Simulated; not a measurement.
# Atomic calculation for Eu⁴⁺

- system: the Eu⁴⁺ ion in the configuration [Xe] 4f4 5d1 (high spin).
- method: scalar-relativistic Kohn-Sham, r2SCAN, spin-polarised, spherical densities, finite nucleus (the in-house radial solver)

## The input
```
Z 63
configuration [Xe] 4f4 5d1
relativity scalar-relativistic
functional r2scan,r2scan
spin polarised
nucleus finite rms 5.1115 fm
c 137.035999084
```

Energies in input and log are in hartree, lengths in bohr (the nuclear radius in fm).

Hardware: 1 CPU thread, shared host.

## Output
```
1s      1   1.0000       -1782.25856898
2s      1   1.0000        -295.39024261
2p      1   3.0000        -263.30198953
3s      1   1.0000         -67.23599857
3p      1   3.0000         -57.19841789
3d      1   5.0000         -43.76633514
4s      1   1.0000         -15.41820692
4p      1   3.0000         -12.07391282
4d      1   5.0000          -7.39195433
4f      1   4.0000          -2.29741925
5s      1   1.0000          -3.51919892
5p      1   3.0000          -2.61964632
5d      1   1.0000          -1.45697123
1s      2   1.0000       -1782.25872696
2s      2   1.0000        -295.38699621
2p      2   3.0000        -263.29930466
3s      2   1.0000         -67.15674397
3p      2   3.0000         -57.11872287
3d      2   5.0000         -43.70254979
4s      2   1.0000         -15.22735751
4p      2   3.0000         -11.88320756
4d      2   5.0000          -7.20059582
4f      2   0.0000          -2.11298122
5s      2   1.0000          -3.41694900
5p      2   3.0000          -2.53119125
5d      2   0.0000          -1.37371969
Etot -10840.8772870273
Ekin 11614.138027794557
Encl -26292.08467451329
Eh 4077.4258831503803
Exc -240.3565234589459
err 4.565340151287887e-06
it 10
```

## Slater integrals of the outer shells (hartree)

```tsv
integral	value
F0(5d,5d)	0.4791
F2(5d,5d)	0.2559
F4(5d,5d)	0.1724
F0(5d,4f)	0.6011
F2(5d,4f)	0.1665
F4(5d,4f)	0.0833
G1(5d,4f)	0.0686
G3(5d,4f)	0.0607
G5(5d,4f)	0.0477
F0(5d,5p)	0.5326
F2(5d,5p)	0.2715
G1(5d,5p)	0.3267
G3(5d,5p)	0.2046
F0(5d,5s)	0.5519
```

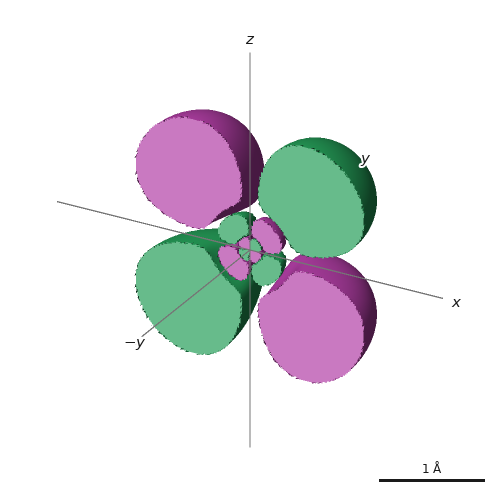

*One occupied orbital of up spin is shown. The surface of constant |ψ| that holds about 80 % of the electron is drawn, green where ψ is positive and pink where it is negative, with the half in front of the xz plane cut away and the cut face painted. The radial function comes from the spherical calculation and is multiplied by a real spherical harmonic; the overall sign is chosen so that the largest lobe of P(r) is positive; at the scalar-relativistic level it is the large component.*

It is 5d(xz) of up spin. It has the nodal planes xy and yz and 2 radial nodes, at r = 0.263 and 0.785 bohr. The outermost maximum of P² lies at 1.64 bohr, ⟨r⟩ = 1.88 bohr, 90 % of the charge lies within 2.77 bohr, and the eigenvalue is −39.6 eV, with 1 electron in the shell for this spin.

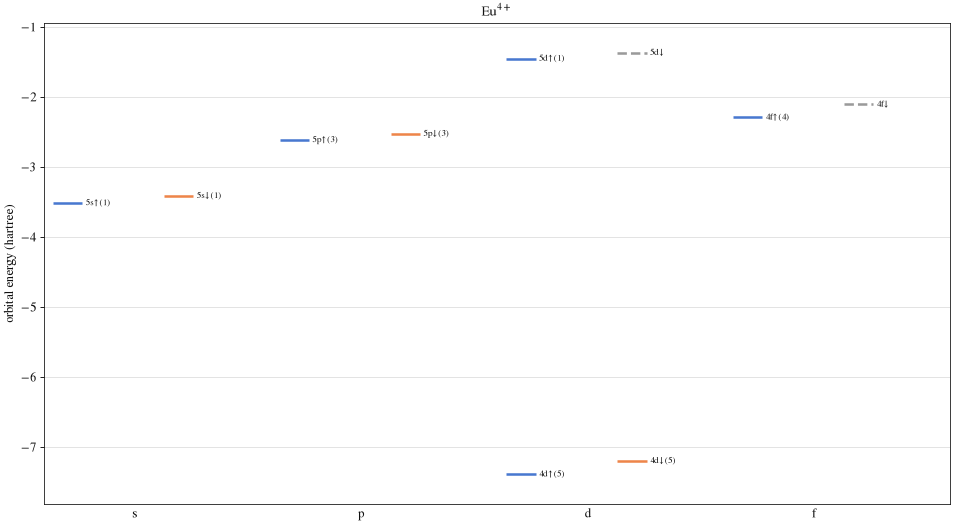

*The outer levels are drawn by angular momentum (occupations in brackets, up spins at the left of each column and down spins at the right, empty levels dashed).*

The highest occupied level is 5d up at −1.46 hartree. The highest 6 occupied levels, from the top down, are 5d up (−1.46 hartree), 4f up (−2.30 hartree), 5p down (−2.53 hartree), 5p up (−2.62 hartree), 5s down (−3.42 hartree), 5s up (−3.52 hartree). The lowest empty level drawn is 4f down at −2.11 hartree. The largest exchange splitting (down less up) among the shells drawn in both spins is that of 4d, 0.191 hartree. The order isn't aufbau: the empty 4f down level lies under the highest occupied one.

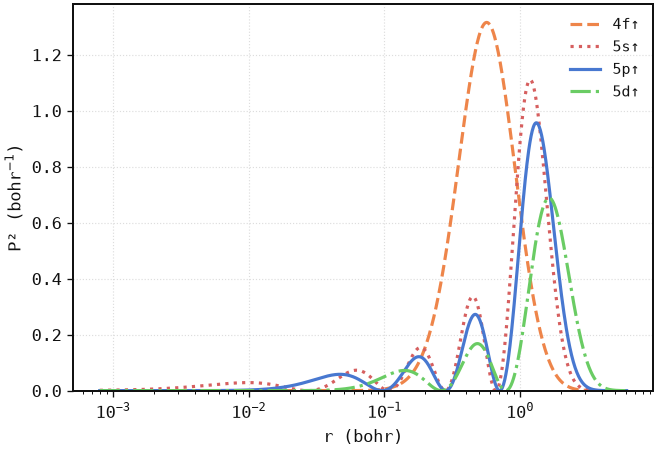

*The radial probability densities P² of 5s up, 5p up, 4f up and 5d up.*

4f up: outer maximum at 0.568 bohr, ⟨r⟩ = 0.783 bohr, 0 nodes, eigenvalue −62.5 eV; 5s up: outer maximum at 1.19 bohr, ⟨r⟩ = 1.30 bohr, 4 nodes, eigenvalue −95.8 eV; 5p up: outer maximum at 1.32 bohr, ⟨r⟩ = 1.46 bohr, 3 nodes, eigenvalue −71.3 eV; 5d up: outer maximum at 1.64 bohr, ⟨r⟩ = 1.88 bohr, 2 nodes, eigenvalue −39.6 eV.

## Summary

| quantity | value |
| --- | --- |
| outcome | converged |
| total energy | −10840.8773 hartree |
| kinetic energy | 11614.1380 hartree |
| electron–nucleus energy | −26292.0847 hartree |
| Hartree energy | 4077.4259 hartree |
| exchange–correlation energy | −240.356523 hartree |
| radius at density 0.001 e/bohr³ | 3.26 bohr |
| SCF iterations | 10 |

The run behind this took 0.22 s (wall time) on one thread (processor not recorded).
